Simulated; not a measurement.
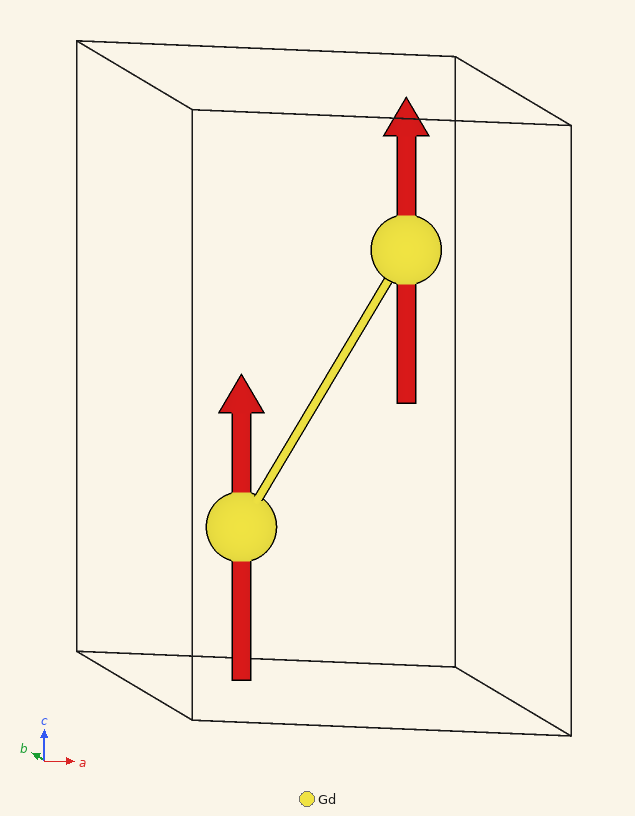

An orthographic ball-and-stick view of the structure, slightly off an axis. Atoms at the boundary of the simulation cell (the box) are drawn once for each face, edge or corner they touch. Arrows are the site magnetic moments above 0.25 μB; longer means larger, and red and blue are up and down (without spin-orbit coupling the axis itself is arbitrary).

This is the state reached for Gd. Run with an electronic-structure code, DFT, revPBE0, plane waves (420 eV) with PAW, scalar-relativistic and these settings: k-point mesh 5×5×3, Fermi-Dirac smearing of 0.1 eV, collinear spins.

**Classify the order and state the moments.**

Ferromagnetic (within this cell). Site moments: 2 Gd +7.5 μB. The net spin moment of the whole cell is 15.7 μB, including what lies between the atoms and on sites without an arrow.

The cell started as a structure as deposited in the Crystallography Open Database. Earlier steps of the study may have refined or changed the cell and positions. The program was used for an electronic-structure calculation on it.

Cost: the run behind this (2 atoms in its input) took 28 s (wall time) on 4 threads (processor not recorded). The program was a development build.
